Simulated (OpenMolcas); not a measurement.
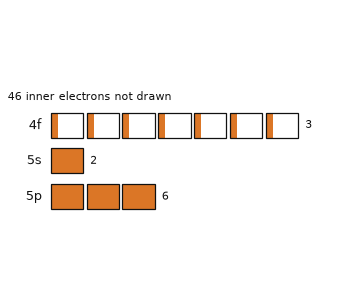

Fig. 1: The outer shells of the leading configuration of the lowest level: a box for each of the 2l + 1 orbitals, shaded by the share of the shell that is filled, with the electron count at the right.

Multiconfigurational calculation for Nd³⁺

- system: Nd³⁺, among 8 point charges of −1.5 e at 2.82 Å, cube (Oh), whose field is part of the energies.
- method: state-averaged CASSCF, active space 3 electrons in the shell 4f, basis ANO-RCC-VDZP, DKH2 scalar Hamiltonian, spin-orbit coupling by RASSI with atomic mean-field integrals (OpenMolcas)

## Input
```
&GATEWAY
Coord
1

Nd 0.0 0.0 0.0
Basis=ANO-RCC-VDZP
Group=XYZ
NoMove
AngMom=0.0 0.0 0.0
AMFI
XField
4 Angstrom 0
1.628128 1.628128 1.628128 -1.500000
1.628128 1.628128 -1.628128 -1.500000
1.628128 -1.628128 1.628128 -1.500000
1.628128 -1.628128 -1.628128 -1.500000
&SEWARD
&RASSCF
FileOrb=start.orb
Symmetry=2
Spin=4
nActEl=3 0 0
Inactive=15 12
Ras2=0 7
CIRoot=35 35 1
SDav=35
CIMx=300
Iter=120 100
PrWF=0.3
OrbListing=Nothing
MaxOrb=0
>>> COPY $Project.JobIph JOB001
&RASSCF
FileOrb=start.orb
Symmetry=2
Spin=2
nActEl=3 0 0
Inactive=15 12
Ras2=0 7
CIRoot=112 112 1
SDav=112
CIMx=300
Iter=120 100
PrWF=0.3
OrbListing=Nothing
MaxOrb=0
CIOnly
>>> COPY $Project.JobIph JOB002
&RASSI
NrOfJobIphs=2 35 89
1 2 3 4 5 6 7 8 9 10 11 12 13 14 15 16 17 18 19 20 21 22 23 24 25 26 27
28 29 30 31 32 33 34 35
1 2 3 4 5 6 7 8 9 10 11 12 13 14 15 16 17 18 19 20 21 22 23 24 25 26 27
28 29 30 31 32 33 34 35 36 37 38 39 40 41 42 43 44 45 46 47 48 49 50 51
52 53 54 55 56 57 58 59 60 61 62 63 64 65 66 67 68 69 70 71 72 73 74 75
76 77 78 79 80 81 82 83 84 85 86 87 88 89
IphNames
JOB001
JOB002
EJob
SpinOrbit
DIPRint=1.0
SOCoupling=1000.0
Subsets=2
Property=9
'ANGMOM' 1 'ANGMOM' 2 'ANGMOM' 3 'MLTPL  1' 1 'MLTPL  1' 2 'MLTPL  1' 3
'AMFI' 1 'AMFI' 2 'AMFI' 3
SOProperty=3
'ANGMOM' 1 'ANGMOM' 2 'ANGMOM' 3
```

The file start.orb holds starting orbitals from an earlier step. A driver script formed the levels outside the program, from RASSI's spin-orbit matrix and the active-space energies, averaged over the components of each term or state.

Command:
```bash
OMP_NUM_THREADS=1 MOLCAS_MEM=2252 MOLCAS_PROJECT=a pymolcas a.inp > a.log  # once for each step of the input, in one work folder
```

## Output (extracts)
```
--- SEWARD ---
Basis set label: ND.ANO-RCC...7S6P4D2F1G.

      Electronic valence basis set:
      ------------------
      Associated Effective Charge  60.000000 au
      Associated Actual Charge     60.000000 au
      Nuclear Model: Point charge

      Shell  nPrim  nBasis  Cartesian Spherical Contaminant
         s      25       7        X
         p      22       6        X
         d      15       4                 X
         f      11       2                 X
         g       4       1                 X
                  Relativistic Douglas-Kroll-Hess integrals:
                    - DKH order of Hamiltonian: 2
                    - DKH order of Properties : 0
                  Atomic mean-field integrals
--- RASSCF ---
Wave function specifications:
      -----------------------------

      Number of closed shell electrons          54
      Number of electrons in active shells       3
      Max number of holes in RAS1 space          0
      Max nr of electrons in RAS3 space          0
      Number of inactive orbitals               27
      Number of active orbitals                  7
      Number of secondary orbitals              34
      Spin quantum number                      1.5
      State symmetry                             2
Orbital specifications:
      -----------------------

      Symmetry species                           1   2
                                                ag  au
      Frozen orbitals                            0   0
      Inactive orbitals                         15  12
      Active orbitals                            0   7
      RAS1 orbitals                              0   0
      RAS2 orbitals                              0   7
      RAS3 orbitals                              0   0
      Secondary orbitals                        21  13
      Deleted orbitals                           0   0
      Number of basis functions                 36  32
      Number of CSFs                            35
      Number of root(s) required                35
      Iter CI   SX   CI       RASSCF       Energy    max ROT     max BLB   max BLB  Level Ln srch  Step   QN
          iter iter root      energy       change     param      element    value   shift minimum  type update
 Nr of preliminary CI iterations:   1
      Total energies have been shifted. Add                -9000.00 au
        1   1    8    0  -621.33519473    0.00E+00   8.77E-02   10  23 2 -2.02E-01*  0.20   0.00    SX    NO
        2   1    8    0  -621.41515840   -8.00E-02* -4.15E-02   12  25 1  7.19E-02*  0.47   0.00    SX    NO
        3   1    7    0  -621.42468847   -9.53E-03* -1.01E-02   10  23 1 -2.05E-02*  0.38   0.00    SX    NO
        4   1    7    0  -621.42558123   -8.93E-04* -4.57E-03   14  27 1  7.38E-03*  0.41   0.00    SX    NO
        5   1    7    0  -621.42568870   -1.07E-04* -8.85E-04   11  24 1 -2.48E-03*  0.41   0.77    QN   YES
        6   1    6    0  -621.42570257   -1.39E-05*  2.54E-04   11  21 2  4.65E-04*  0.41   1.06    QN   YES
        7   1    6    0  -621.42570292   -3.49E-07*  1.38E-04   12  22 2  1.03E-04*  0.41   1.11    QN   YES
        8   1    5    0  -621.42570296   -3.91E-08* -4.41E-05   12  22 2 -2.46E-05   0.41   0.84    QN   YES
        9   1    3    0  -621.42570296   -4.00E-09  -5.61E-06   12  16 2 -1.14E-05   0.41   1.14    QN   YES
      Convergence after  9 iterations
       10   1    3    0  -621.42570296   -3.31E-10  -5.61E-06   12  16 2 -4.29E-06   0.41   1.14    QN   YES
      Natural orbitals and occupation numbers for root  1
      sym 2:   0.434024   0.203376   0.498184   0.498184   0.498184   0.434024   0.434024
      Natural orbitals and occupation numbers for root  2
      sym 2:   0.101344   0.765895   0.611613   0.530952   0.199471   0.341074   0.449652
      Natural orbitals and occupation numbers for root  3
      sym 2:   0.721204   0.219064   0.011041   0.274922   0.776845   0.421823   0.575102
::    RASSCF root number  1 Total energy:  -9621.49260465
::    RASSCF root number  2 Total energy:  -9621.49252897
::    RASSCF root number  3 Total energy:  -9621.49252897
::    RASSCF root number  4 Total energy:  -9621.49252897
::    RASSCF root number  5 Total energy:  -9621.49245967
::    RASSCF root number  6 Total energy:  -9621.49245967
::    RASSCF root number  7 Total energy:  -9621.49245967
::    RASSCF root number  8 Total energy:  -9621.49240279
::    RASSCF root number  9 Total energy:  -9621.49201283
::    RASSCF root number 10 Total energy:  -9621.49201283
::    RASSCF root number 11 Total energy:  -9621.49201283
::    RASSCF root number 12 Total energy:  -9621.49199275
::    RASSCF root number 13 Total energy:  -9621.49199275
::    RASSCF root number 14 Total energy:  -9621.42616616
::    RASSCF root number 15 Total energy:  -9621.42572062
::    RASSCF root number 16 Total energy:  -9621.42572062
::    RASSCF root number 17 Total energy:  -9621.42572062
::    RASSCF root number 18 Total energy:  -9621.42571132
::    RASSCF root number 19 Total energy:  -9621.42554021
::    RASSCF root number 20 Total energy:  -9621.42554021
::    RASSCF root number 21 Total energy:  -9621.42554021
::    RASSCF root number 22 Total energy:  -9621.38814534
::    RASSCF root number 23 Total energy:  -9621.38797874
::    RASSCF root number 24 Total energy:  -9621.38797874
::    RASSCF root number 25 Total energy:  -9621.38797874
::    RASSCF root number 26 Total energy:  -9621.38786389
::    RASSCF root number 27 Total energy:  -9621.38786389
::    RASSCF root number 28 Total energy:  -9621.38697963
::    RASSCF root number 29 Total energy:  -9621.38697963
::    RASSCF root number 30 Total energy:  -9621.38697963
--- RASSCF ---
Wave function specifications:
      -----------------------------

      Number of closed shell electrons          54
      Number of electrons in active shells       3
      Max number of holes in RAS1 space          0
      Max nr of electrons in RAS3 space          0
      Number of inactive orbitals               27
      Number of active orbitals                  7
      Number of secondary orbitals              34
      Spin quantum number                      0.5
      State symmetry                             2
Orbital specifications:
      -----------------------

      Symmetry species                           1   2
                                                ag  au
      Frozen orbitals                            0   0
      Inactive orbitals                         15  12
      Active orbitals                            0   7
      RAS1 orbitals                              0   0
      RAS2 orbitals                              0   7
      RAS3 orbitals                              0   0
      Secondary orbitals                        21  13
      Deleted orbitals                           0   0
      Number of basis functions                 36  32
      Number of CSFs                           112
      Number of root(s) required               112
      Iter CI   SX   CI       RASSCF       Energy    max ROT     max BLB   max BLB  Level Ln srch  Step   QN
          iter iter root      energy       change     param      element    value   shift minimum  type update
 Nr of preliminary CI iterations:   1
        1   1    0    0 -9621.32497226    0.00E+00   0.00E+00   16  29 2 -7.43E-03*  0.00   0.00    SX    NO
      Natural orbitals and occupation numbers for root  1
      sym 2:   0.394569   0.409533   0.429861   0.418758   0.455856   0.417392   0.474032
      Natural orbitals and occupation numbers for root  2
      sym 2:   0.428721   0.394537   0.474102   0.410107   0.456151   0.419590   0.416792
      Natural orbitals and occupation numbers for root  3
      sym 2:   0.450649   0.395751   0.411751   0.478006   0.410916   0.425709   0.427216
::    RASSCF root number  1 Total energy:  -9621.42690259
::    RASSCF root number  2 Total energy:  -9621.42690259
::    RASSCF root number  3 Total energy:  -9621.42690259
::    RASSCF root number  4 Total energy:  -9621.42685589
::    RASSCF root number  5 Total energy:  -9621.42685589
::    RASSCF root number  6 Total energy:  -9621.42664756
::    RASSCF root number  7 Total energy:  -9621.42664756
::    RASSCF root number  8 Total energy:  -9621.42664756
::    RASSCF root number  9 Total energy:  -9621.42654825
::    RASSCF root number 10 Total energy:  -9621.42654825
::    RASSCF root number 11 Total energy:  -9621.42654825
::    RASSCF root number 12 Total energy:  -9621.40509868
::    RASSCF root number 13 Total energy:  -9621.40509868
::    RASSCF root number 14 Total energy:  -9621.40509868
::    RASSCF root number 15 Total energy:  -9621.40503143
::    RASSCF root number 16 Total energy:  -9621.40503143
::    RASSCF root number 17 Total energy:  -9621.40499741
::    RASSCF root number 18 Total energy:  -9621.40499741
::    RASSCF root number 19 Total energy:  -9621.40499741
::    RASSCF root number 20 Total energy:  -9621.40495774
::    RASSCF root number 21 Total energy:  -9621.39369589
::    RASSCF root number 22 Total energy:  -9621.39369589
::    RASSCF root number 23 Total energy:  -9621.39369589
::    RASSCF root number 24 Total energy:  -9621.39357508
::    RASSCF root number 25 Total energy:  -9621.39357508
::    RASSCF root number 26 Total energy:  -9621.39352243
::    RASSCF root number 27 Total energy:  -9621.39352243
::    RASSCF root number 28 Total energy:  -9621.39352243
::    RASSCF root number 29 Total energy:  -9621.39344565
::    RASSCF root number 30 Total energy:  -9621.39304901
--- RASSI ---
SPIN-FREE ENERGIES:
  (Shifted by EMIN (a.u.) =      -9621.4926046534)

 SF State       Relative EMIN(au)   Rel lowest level(eV)    D:o, cm**(-1)      L_eff

     1             0.0000000000        0.0000000000              0.0000         6.0
     2             0.0000756884        0.0020595867             16.6117         6.0
     3             0.0000756884        0.0020595867             16.6117         6.0
     4             0.0000756884        0.0020595867             16.6117         6.0
     5             0.0001449827        0.0039451797             31.8200         6.0
     6             0.0001449827        0.0039451797             31.8200         6.0
     7             0.0001449827        0.0039451797             31.8200         6.0
     8             0.0002018623        0.0054929531             44.3037         6.0
     9             0.0005918264        0.0161044176            129.8909         6.0
    10             0.0005918264        0.0161044176            129.8909         6.0
    11             0.0005918264        0.0161044176            129.8909         6.0
    12             0.0006119012        0.0166506797            134.2968         6.0
    13             0.0006119012        0.0166506797            134.2968         6.0
    36             0.0657020674        1.7878443327          14419.9370         5.0
    37             0.0657020674        1.7878443327          14419.9370         5.0
    38             0.0657020674        1.7878443327          14419.9370         5.0
    39             0.0657487611        1.7891149329          14430.1851         5.0
    40             0.0657487611        1.7891149329          14430.1851         5.0
    41             0.0659570896        1.7947838404          14475.9079         5.0
    42             0.0659570896        1.7947838404          14475.9079         5.0
    43             0.0659570896        1.7947838404          14475.9079         5.0
    44             0.0660564032        1.7974863012          14497.7047         5.0
    45             0.0660564032        1.7974863012          14497.7047         5.0
    46             0.0660564032        1.7974863012          14497.7047         5.0
    14             0.0664384956        1.8078835647          14581.5643         3.0
    15             0.0668840362        1.8200073419          14679.3492         3.0
    16             0.0668840362        1.8200073419          14679.3492         3.0
    17             0.0668840362        1.8200073419          14679.3492         3.0
    18             0.0668933376        1.8202604457          14681.3906         0.0
    19             0.0670644409        1.8249164052          14718.9434         3.0
    20             0.0670644409        1.8249164052          14718.9434         3.0
    21             0.0670644409        1.8249164052          14718.9434         3.0
    47             0.0875059706        2.3811587658          19205.3406         4.0
    48             0.0875059706        2.3811587658          19205.3406         4.0
    49             0.0875059706        2.3811587658          19205.3406         4.0
    50             0.0875732212        2.3829887472          19220.1004         4.0
    51             0.0875732212        2.3829887472          19220.1004         4.0
    52             0.0876072429        2.3839145234          19227.5673         4.0
    53             0.0876072429        2.3839145234          19227.5673         4.0
    54             0.0876072429        2.3839145234          19227.5673         4.0
Eigenvalues of complex Hamiltonian:
   -----------------------------------
  (Shifted by EMIN (a.u.) =      -9621.4926046534)

 SO State       Relative EMIN(au)   Rel lowest level(eV)    D:o, cm**(-1)     J-value

     1            -0.0168888215        0.0000000000              0.0000         3.4
     2            -0.0168888215        0.0000000000              0.0000         3.8
     3            -0.0168888215        0.0000000000              0.0000         3.3
     4            -0.0168888215        0.0000000000              0.0000         3.8
     5            -0.0166909552        0.0053842159             43.4266         2.9
     6            -0.0166909552        0.0053842160             43.4266         4.2
     7            -0.0166909552        0.0053842160             43.4266         4.2
     8            -0.0166909552        0.0053842159             43.4266         2.9
     9            -0.0164143408        0.0129112766            104.1365         3.6
    10            -0.0164143408        0.0129112766            104.1365         3.6
    11            -0.0077884896        0.2476326448           1997.2920         4.4
    12            -0.0077884896        0.2476326448           1997.2920         4.4
    13            -0.0077333457        0.2491331873           2009.3947         5.0
    14            -0.0077333457        0.2491331872           2009.3947         3.8
    15            -0.0077333457        0.2491331872           2009.3947         3.8
    16            -0.0077333457        0.2491331873           2009.3947         5.0
    17            -0.0075940614        0.2529233051           2039.9640         4.4
    18            -0.0075940614        0.2529233051           2039.9640         4.4
    19            -0.0074796489        0.2560366298           2065.0747         5.2
    20            -0.0074796489        0.2560366297           2065.0747         3.4
    21            -0.0074796489        0.2560366297           2065.0747         3.4
    22            -0.0074796489        0.2560366298           2065.0747         5.2
    23             0.0020109934        0.5142901628           4148.0299         5.2
    24             0.0020109934        0.5142901628           4148.0299         5.2
    25             0.0020643074        0.5157409092           4159.7310         5.3
    26             0.0020643074        0.5157409091           4159.7310         5.1
    27             0.0020643074        0.5157409092           4159.7310         5.3
    28             0.0020643074        0.5157409091           4159.7310         5.1
    29             0.0021319485        0.5175815185           4174.5765         5.2
    30             0.0021319485        0.5175815185           4174.5765         5.2
    31             0.0023095955        0.5224155387           4213.5655         5.2
    32             0.0023095955        0.5224155387           4213.5655         5.2
    33             0.0023600791        0.5237892674           4224.6454         6.3
    34             0.0023600791        0.5237892674           4224.6454         6.2
    35             0.0023600791        0.5237892673           4224.6453         3.9
    36             0.0023600791        0.5237892673           4224.6453         4.0
    37             0.0123003593        0.7942780725           6406.2847         6.1
    38             0.0123003593        0.7942780724           6406.2847         5.9
    39             0.0123003593        0.7942780725           6406.2847         6.1
    40             0.0123003593        0.7942780724           6406.2847         6.0
    41             0.0123649301        0.7960351326           6420.4563         6.2
Weights of the five most important spin-orbit-free states for each spin-orbit state.

 SO State  Total energy (au)           Spin-free states, spin, and weights
 -------------------------------------------------------------------------------------------------------
    1        -0.016889       1 1.5  0.1892    3 1.5  0.1674    4 1.5  0.1629    2 1.5  0.1083    7 1.5  0.1024
    2        -0.016889       1 1.5  0.1892    2 1.5  0.1802    4 1.5  0.1319    3 1.5  0.1264    5 1.5  0.1110
    3        -0.016889       1 1.5  0.1892    4 1.5  0.1629    2 1.5  0.1472    3 1.5  0.1284    7 1.5  0.1006
    4        -0.016889       1 1.5  0.1892    3 1.5  0.1626    2 1.5  0.1490    4 1.5  0.1270    5 1.5  0.1031
    5        -0.016691       8 1.5  0.1813    5 1.5  0.1267    7 1.5  0.0982    9 1.5  0.0981   12 1.5  0.0756
    6        -0.016691       8 1.5  0.1813    6 1.5  0.1248    7 1.5  0.1021   11 1.5  0.0912   12 1.5  0.0756
    7        -0.016691       8 1.5  0.1813    6 1.5  0.1246    7 1.5  0.1029   11 1.5  0.0909   12 1.5  0.0756
    8        -0.016691       8 1.5  0.1813    5 1.5  0.1274    9 1.5  0.0980    7 1.5  0.0974    6 1.5  0.0757
    9        -0.016414      13 1.5  0.2046   12 1.5  0.2046   11 1.5  0.1890   10 1.5  0.1890    9 1.5  0.1890
   10        -0.016414      13 1.5  0.2046   12 1.5  0.2046   11 1.5  0.1890   10 1.5  0.1890    9 1.5  0.1890
   11        -0.007788       7 1.5  0.1671    5 1.5  0.1671    6 1.5  0.1671    2 1.5  0.1419    4 1.5  0.1419
   12        -0.007788       7 1.5  0.1671    6 1.5  0.1671    5 1.5  0.1671    2 1.5  0.1419    3 1.5  0.1419
```

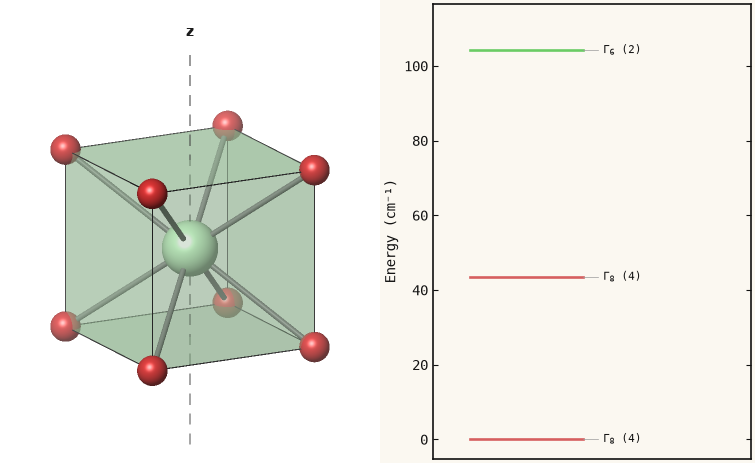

Fig. 2: Nd³⁺ (4f³) among 8 point charges of −1.5 e at 2.82 Å, arranged as: cube (Oh), with its levels. Labels give the representation in O, Td, D4 or D3 as the site allows (double group for half-integer spin) where it could be assigned and, in brackets, the degeneracy; spin-free states, where drawn, share the zero of the spin-orbit levels. The ground level is Γ₈, 4-fold degenerate, 98 % from states of spin multiplicity 4 (of the 112 states of multiplicity 2, 89 enter the spin-orbit step), effective J = 4.50, with |mJ| = 5/2 the largest share (44 %). The next level lies at 43 cm⁻¹ (Γ₈). The lowest J multiplet spreads over 104 cm⁻¹.

## Summary

```tsv
quantity	value
outcome	converged
energy of the lowest spin-free term	−9621.49260 hartree
energy of the lowest spin-orbit level	−9621.50949 hartree
largest spread among components of a term	0.2 cm⁻¹
hardware	1 thread of Arm Neoverse V2, 112 GiB of memory available, shared host
wall time	27 s
```

## Notes

Without dynamic correlation the splittings between terms come out too large, often by 20 to 50 %. Caveats: high states of lower spin left out of the spin-orbit mixing; point charges have no covalency; spin-free states above about 49,000 cm⁻¹ are left out of the spin-orbit step.
